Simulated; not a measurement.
# Angle-resolved view of monolayer TeO3, part 5 of 5

How far below the vacuum do the levels of monolayer TeO3 lie, and where along the normal do they sit?

DFT, r2SCAN, plane-wave PAW, default files, scalar-relativistic (the session's first sound run).

So far, upper vacuum level less the lowest empty level (Kohn–Sham affinity) (eV): step 3 (relaxation, r2SCAN) 6.26; step 5 (with spin–orbit coupling, r2SCAN spin-orbit) 6.25; step 6 (a slab without images along the normal, r2SCAN) 6.26.

## (8) Spin texture

This step: DFT, r2SCAN, plane-wave PAW, default files, with spin-orbit coupling.

Spinor states on a small grid round the zone centre. With an inversion centre and no moments every level is a pair of opposite spins, so no net spin is expected.

input.yaml reads:

```yaml
crystal:
  lattice:
    - [5.1670546433, 2.0e-10, 0.0]
    - [-2.581413762, 4.4760201827, 0.0]
    - [0.0, 0.0, 17.167059767]
  atoms:
    - { symbol: O, position: [0.8032914415, 0.8032914415, 0.5631416234] }
    - { symbol: O, position: [0.1831595937, 0.562388517, 0.563059835] }
    - { symbol: O, position: [0.562388517, 0.1831595937, 0.563059835] }
    - { symbol: Te, position: [0.5164171673, 0.8498258007, 0.5] }
    - { symbol: Te, position: [0.8498258007, 0.5164171673, 0.5] }
    - { symbol: O, position: [0.1830833743, 0.803854451, 0.436940165] }
    - { symbol: O, position: [0.803854451, 0.1830833743, 0.436940165] }
    - { symbol: O, position: [0.5629515265, 0.5629515265, 0.4368583766] }
kpoints:
  mp_grid: { grid: [6, 6, 1] }
  band_path:
    path:
      - [-0.1233543, -0.0452304, 0.0]
      - [-0.0925158, -0.0606371, 0.0]
      - [-0.0616772, -0.0760438, 0.0]
      - [-0.0308386, -0.0914504, 0.0]
      - [0.0, -0.1068571, 0.0]
      - [0.0308386, -0.1222638, 0.0]
      # [... 73 more points ...]
      - [0.0925158, 0.0606371, 0.0]
      - [0.1233543, 0.0452304, 0.0]
    npoints: 1
scf:
  occupations: { method: fermi_dirac, width: 0.02 }
  n_extra_bands: 18
hamiltonian:
  xc: r2scan
  pseudopotentials: { kind: paw_fr }
output:
  forces: true
  write_potential: true
  volumetric_format: []
  fatbands: true
magnetization:
  noncollinear: true
  spin_orbit: true
```

Run with:

```
> dft run input.yaml --threads 4 --pin off --max-ram 8192MiB --backend cpu --events-out ev --progress --plain --runs-dir out
```

Numbers of over 12 decimals in the logs are rounded to 6 here.

What it wrote:

```text
[...]
Crystal: 8 atoms, lattice volume = 397.037 Å³
Basis set: ecut = 500 eV, 10119 PW (Γ), exchange–correlation on 160×160×512 points (64 copies of the dense FFT grid, shifted against one another)
Bands: 86, of which v1, the nominal top of the filled ones, is band 68 counted from 1 (67 counted from 0)
Symmetry: 4 space group operations + 4 with time reversal
[...]
k-points: 13 of 36
Projection manifold: j_resolved (fully-relativistic pseudo-atomic orbitals)
[...]
SCF iter   1: F=—  HF=-17377.318105 eV  |F-HF|=—  |Δ(HF+E_count)|=         —  Δρ=8.31e-2  dr2=3.00e1  dr2_τ=5.18e-1  dr2_m=0.00e0 (ungated)  ethr=3.10e-3  |M|=0.00e0 ∫|m|=0.00e0 μB  |m|>n=0.0e0 m-floor=0.0e0 τ_xc=0.0e0  β_m=0.30  ⟨swp⟩=9.8  Hψ=3222  notcnv=0  defer=62
[...]
SCF iter   9: F=-17369.433726 eV  HF=-17369.433726 eV  |F-HF|=9.03e-9  |Δ(HF+E_count)|=   8.58e-8  Δρ=2.76e-6  dr2=1.23e-8  dr2_τ=3.73e-10  dr2_m=0.00e0 (ungated)  ethr=1.47e-10  |M|=0.00e0 ∫|m|=0.00e0 μB  |m|>n=0.0e0 m-floor=0.0e0 τ_xc=0.0e0  ⟨swp⟩=20.9  Hψ=5320  notcnv=0
SCF 1 converged in 9 iterations: F = -17369.433726 eV  dr2 = 1.23e-8
[...]
SCF converged after 9 iterations
Magnetization: |M| = 0.0000 μB,  M = (+0.0000, +0.0000, +0.0000) μB
Absolute magnetization: 0.0000 μB (∫|m|)
  site 0: m = (+0.0000, +0.0000, +0.0000) μB, |m| = 0.0000 μB  (R = 0.80 Å)
  site 1: m = (+0.0000, +0.0000, +0.0000) μB, |m| = 0.0000 μB  (R = 0.80 Å)
  site 2: m = (+0.0000, +0.0000, +0.0000) μB, |m| = 0.0000 μB  (R = 0.80 Å)
  site 3: m = (+0.0000, +0.0000, +0.0000) μB, |m| = 0.0000 μB  (R = 0.80 Å)
  site 4: m = (+0.0000, +0.0000, +0.0000) μB, |m| = 0.0000 μB  (R = 0.80 Å)
  site 5: m = (+0.0000, +0.0000, +0.0000) μB, |m| = 0.0000 μB  (R = 0.80 Å)
  site 6: m = (+0.0000, +0.0000, +0.0000) μB, |m| = 0.0000 μB  (R = 0.80 Å)
  site 7: m = (+0.0000, +0.0000, +0.0000) μB, |m| = 0.0000 μB  (R = 0.80 Å)
Free energy (F): -17369.433726 eV
[...]
Internal energy: -17369.433726 eV  (E = F + TS)
E sigma→0 (E₀):  -17369.433726 eV
Fermi energy:    -3.964835 eV
[...]
--- Forces (eV/Å), atoms counted from 1 ---
  atom   1  O      0.00458383     0.00793510     0.01241737
  atom   2  O     -0.00155142     0.00065650     0.01012172
  atom   3  O      0.00134377    -0.00101595     0.01012172
  atom   4  Te     0.00076292    -0.00044071     0.00000000
  atom   5  Te    -0.00076292     0.00044071     0.00000000
  atom   6  O      0.00155142    -0.00065650    -0.01012172
  atom   7  O     -0.00134377     0.00101595    -0.01012172
  atom   8  O     -0.00458383    -0.00793510    -0.01241737
  max |Σ_I F_I| component: 2.60e-18 eV/Å
--- Band table (eV; the first three rows and the last of 13) ---
  k-point 0: bands = [... 64 lower, -5.9646, -5.9646, -5.9547, -5.9547, -2.2891, -2.2891, 0.2028, 0.2028, ... 14 higher]
  k-point 1: bands = [... 64 lower, -5.8593, -5.8593, -5.8356, -5.8356, -1.9268, -1.9268, 0.1612, 0.1612, ... 14 higher]
  k-point 2: bands = [... 64 lower, -5.8440, -5.8440, -5.7690, -5.7690, -1.2471, -1.2471, -0.0167, -0.0167, ... 14 higher]
  k-point 12: bands = [... 64 lower, -5.8872, -5.8872, -5.7611, -5.7611, -0.8283, -0.8283, -0.2369, -0.2369, ... 14 higher]
```

Run time: 8.1 min. Hardware: 4 threads of Arm Neoverse V1, shared host; peak memory 4.9 GiB.

Numbers from this step:

```yaml
free_energy: -17369.4337 eV
fermi_energy: -3.965 eV
gap_on_the_k_mesh: 3.378 eV
ionisation_potential_upper_face: 9.629 eV
upper_vacuum_level_less_the_lowest_empty_level_kohn_sham_affinity: 6.251 eV
ionisation_potential_lower_face: 9.629 eV
```

The spin that the program lists for each member of a degenerate pair is arbitrary, and the pair's sum vanishes, so no texture is drawn.

## (9) Another try

In this try the input is made faulty on purpose, to show what that does.

This step: DFT, r2SCAN, plane-wave PAW, default files, scalar-relativistic; changed: total_charge = -4, scf.max_iter = 75.

input.yaml reads:

```yaml
crystal:
  lattice:
    - [5.1670546433, 2.0e-10, 0.0]
    - [-2.581413762, 4.4760201827, 0.0]
    - [0.0, 0.0, 17.167059767]
  atoms:
    - { symbol: O, position: [0.8032914415, 0.8032914415, 0.5631416234] }
    - { symbol: O, position: [0.1831595937, 0.562388517, 0.563059835] }
    - { symbol: O, position: [0.562388517, 0.1831595937, 0.563059835] }
    - { symbol: Te, position: [0.5164171673, 0.8498258007, 0.5] }
    - { symbol: Te, position: [0.8498258007, 0.5164171673, 0.5] }
    - { symbol: O, position: [0.1830833743, 0.803854451, 0.436940165] }
    - { symbol: O, position: [0.803854451, 0.1830833743, 0.436940165] }
    - { symbol: O, position: [0.5629515265, 0.5629515265, 0.4368583766] }
kpoints:
  mp_grid: { grid: [6, 6, 1] }
scf:
  occupations: { method: fermi_dirac, width: 0.02 }
  n_extra_bands: 9
  max_iter: 75
hamiltonian:
  xc: r2scan
  pseudopotentials: { kind: paw }
output:
  forces: true
  write_potential: true
  volumetric_format: []
  dos:
    projected: true
    de: 0.05
    e_range: [-30, 12]
    method: { smearing: { sigma: 0.12, scheme: gaussian } }
total_charge: -4
```

What it wrote:

```text
[...]
Crystal: 8 atoms, lattice volume = 397.037 Å³
Basis set: ecut = 500 eV, 10119 PW (Γ), exchange–correlation on 160×160×512 points (64 copies of the dense FFT grid, shifted against one another)
Bands: 45, of which v1, the nominal top of the filled ones, is band 36 counted from 1 (35 counted from 0)
Symmetry: 4 space group operations
[...]
k-points: 13 of 36
[...]
SCF iter   1: F=—  HF=-18543.592042 eV  |F-HF|=—  |Δ(HF+E_count)|=         —  Δρ=5.89e-1  dr2=2.81e4  dr2_τ=5.08e1  ethr=1.77e-3  ⟨swp⟩=28.3  Hψ=9258  notcnv=0  defer=42
[...]
SCF iter  41: F=-17388.780702 eV  HF=-17388.780702 eV  |F-HF|=2.30e-8  |Δ(HF+E_count)|=   2.15e-9  Δρ=9.71e-7  dr2=2.81e-8  dr2_τ=1.43e-10  ethr=1.39e-10  ⟨swp⟩=27.4  Hψ=5571  notcnv=0
SCF 1 converged in 41 iterations: F = -17388.780702 eV  dr2 = 2.81e-8
[...]
SCF converged after 41 iterations
Free energy (F): -17388.780702 eV
[...]
Internal energy: -17388.768609 eV  (E = F + TS)
E sigma→0 (E₀):  -17388.774656 eV
Entropy (-TS):   -0.012092 eV (-1.512 meV/atom)
Fermi energy:    1.193467 eV
[...]
--- Forces (eV/Å), atoms counted from 1 ---
  atom   1  O      0.40353704     0.69856566     1.29756810
  atom   2  O      0.40270792    -0.69370562     1.29699285
  atom   3  O     -0.80211966     0.00228129     1.29699285
  atom   4  Te    -0.00258807     0.00149504     0.00000000
  atom   5  Te     0.00258807    -0.00149504     0.00000000
  atom   6  O     -0.40270792     0.69370562    -1.29699285
  atom   7  O      0.80211966    -0.00228129    -1.29699285
  atom   8  O     -0.40353704    -0.69856566    -1.29756810
  max |Σ_I F_I| component: 2.22e-16 eV/Å
--- Band table (eV; the first three rows and the last of 13) ---
  k-point 0: bands = [... 32 lower, -4.0992, -4.0948, -0.6441, -0.3353, 0.2654, 1.4949, 2.1320, 2.8343, ... 5 higher]
  k-point 1: bands = [... 32 lower, -4.0308, -4.0080, -0.3256, 0.0008, 0.4906, 1.7054, 2.1055, 3.0716, ... 5 higher]
  k-point 2: bands = [... 32 lower, -4.0371, -3.9603, 0.4189, 0.7470, 1.1658, 1.9537, 2.3231, 3.2674, ... 5 higher]
  k-point 12: bands = [... 32 lower, -3.9941, -3.9723, 1.1807, 1.6260, 1.6449, 1.7386, 2.2887, 2.2916, ... 5 higher]
```

It took 62 s on 4 threads; peak memory 1.6 GiB.

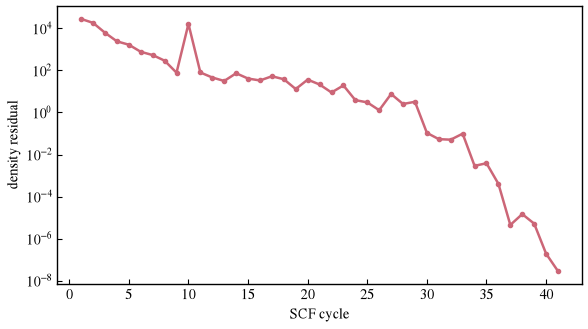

Residual by cycle in this run.

The run finished. A setting was moved off its sound value on purpose, so it serves as a test and not as the result.

The fault put into the input: a charge that the system can't hold (total_charge = -4).

The two runs compared:

```csv
quantity,this run,sound run,difference
free energy (eV),-17388.78,-17392.52,3.74
energy at zero smearing (eV),-17388.77,-17392.52,3.74
Fermi energy (eV),1.1935,-3.9686,5.16
share of occupied states in no projected shell (of the occupied states in the window),0.0593,0.0132,0.0461
```

The two runs differ clearly in the share of occupied states in no projected shell: 0.0593 of the occupied states in the window against 0.0132 of the occupied states in the window.

## (10) Outcome

| Item | Value |
| --- | --- |
| ionisation potential | 9.63 eV |
| electron affinity (Kohn–Sham) | 6.26 eV |

The valence top of monolayer TeO3 lies 9.63 eV below the vacuum and the lowest empty level 6.26 eV without spin–orbit coupling (9.63 and 6.25 eV with it). The scalar-relativistic gap is 0.46 eV wider than in the crystal as given, the usual direction, since the bands that disperse along the stacking narrow in few sheets; relaxation of the sheet may add to it. At 21.2 eV the valence spectrum has its highest listed peaks within 10.8 eV at 0.4 eV (O 2p) and 4.4 eV (O 2p). At 1486.7 eV the valence spectrum has its highest listed peaks within 13 eV at 0.4 eV (O 2p), 4.4 eV (mixed, Te 5p leading), 5.9 eV (Te 5p), 8.0 eV (Te 5s) and 9.8 eV (Te 5s), and the deeper O 2s line at 17.2 eV is higher still. The shell named is the one with most of the intensity, cross sections included, not always the one with most states there. With spin-orbit coupling on, the ionisation potential stays within 0.02 eV. With Coulomb interaction cut along the normal, the ionisation potential stays within 0.02 eV. The structure comes from a computed Materials Project entry, not from a measurement. The in-plane lattice is the parent's, not this functional's own, and band edges are sensitive to such strain. The affinity uses the Kohn–Sham gap, which is too small, so the true affinity is lower and the true ionisation potential usually higher.

[Logs are printed without paths, hosts, clocks, repeated set-up lines and the standing remarks that a program may print on its own settings, such as how far it seeks lower states.]

[Hosts, paths, dates, database ids (printed as entryN), source tags and the programs' standing remarks are cut or masked in the printed files.]

[Maps of the electrostatic potential energy from the program leave out the sawtooth potential of an applied field or a dipole correction, so their vacuum need not be flat; work functions include it.]
